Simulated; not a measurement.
**Single-point calculation, with input and output: CH$_{3}$SSi (charge +1)**

CH$_{3}$SSi, charge +1, computed with RKS wB97M-V/def2-TZVPP.

The geometry comes from this level: PBE0-D4/def2-TZVP.

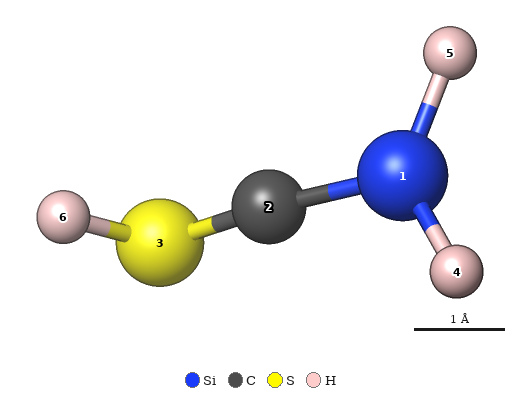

**Figure 1.** The structure (ball-and-stick view, seen at a tilt; atoms are numbered from 1 in the order of the input). Bond lengths as drawn: C–S 1.57 Å, C–Si 1.71 Å, H–S 1.37 Å and H–Si 1.47 Å.

**Input**
```yaml
crystal:
  periodic: [false, false, false]
  atoms:
    - {symbol: Si, position_ang: [-0.881495, 0.475469, -0.731277]}
    - {symbol: C, position_ang: [0.221735, -0.143938, 0.416948]}
    - {symbol: S, position_ang: [1.043866, -0.646279, 1.657571]}
    - {symbol: H, position_ang: [-1.825612, -0.475896, -1.333457]}
    - {symbol: H, position_ang: [-0.753841, 1.895991, -1.084656]}
    - {symbol: H, position_ang: [2.195348, -1.105349, 1.074872]}
basis:
  gaussian: {orbitals: def2-TZVPP}
total_charge: 1
hamiltonian: {xc: {name: wB97M-V}}
```

Hardware: 2 threads of Arm Neoverse V2, 23 GiB of memory available, shared host.

Launch command:
```bash
dft run in.yaml --threads 2 --pin off --events-out ev --progress --plain --max-ram 4352MiB
```

**Output**
```
Functional definition: wB97M-V
  name "wB97M-V"
  cite "Mardirossian & Head-Gordon, J. Chem. Phys. 144, 214110 (2016) doi:10.1063/1.4952647"
  cite "Becke, J. Chem. Phys. 107, 8554 (1997) doi:10.1063/1.475007"
  cite "Vydrov & Van Voorhis, J. Chem. Phys. 133, 244103 (2010) doi:10.1063/1.3521275"
  # Of w^i u^j: cxij and so on, Table III.
  parameter omega = 0.3/bohr
  parameter cx = 0.15
  parameter cx01 = 1.007
  parameter cx10 = 0.259
  parameter css00 = 0.443
  parameter css04 = -1.437
  parameter css10 = -4.535
  parameter css20 = -3.390
  parameter css43 = 4.278
  parameter cos00 = 1.000
  parameter cos10 = 1.358
  parameter cos20 = 2.924
  parameter cos21 = -8.812
  parameter cos60 = -1.390
  parameter cos61 = 9.142
  parameter b = 6.0
  parameter c = 0.01
  gx(w, u) = 1 - cx + cx01*u + cx10*w
  gss(w, u) = css00 + css04*u^4 + css10*w + css20*w^2 + css43*w^4*u^3
  gos(w, u) = cos00 + cos10*w + (cos20 + cos21*u)*w^2 + (cos60 + cos61*u)*w^6
  exchange = spin_sum(e_x_unif_sr(omega)*gx(b97_w, b97_u_x)) + cx*exact_x_sr(omega) + exact_x_lr(omega)
  correlation = spin_sum(e_c_pw_mod_same_spin*gss(b97_w, b97_u_same))
      + integral(e_c_pw_mod_opposite_spin*gos(b97_w_opposite, b97_u_opposite)) + vv10(b, c)
939 factors; their error is unknown
199 factors; integrals over basis functions are off by at most 1.0e-5 eV
mean field evaluation 1: about -19781.4292 eV, gradient 5.2e1 eV
mean field evaluation 2: about -19778.8277 eV, gradient 5.8e1 eV
mean field evaluation 4: about -19787.6509 eV, gradient 1.4e0 eV
mean field evaluation 8: about -19787.6602 eV, gradient 3.1e-2 eV
mean field evaluation 16: about -19787.6664 eV, gradient 3.7e-5 eV
mean field -19787.66639112 eV, -727.1833273117 hartree, gradient 2.2e-5 eV, S^2 0.000000; 0 other end points of the search recorded, 0 dependent functions left out
reference -19787.66643650 eV, -727.1833289794 hartree; 19, 19 occupied and 138, 138 virtual orbitals, 939 factors
Total energy: -19787.66643650 eV, -727.1833289794 hartree
```

**Key numbers**

- outcome: converged
- total energy: −19787.6664 eV
- SCF solution under orbital rotations: stable
- wall time: 4.7 s (CPU time 9.2 s)
- peak memory: 0.37 GiB
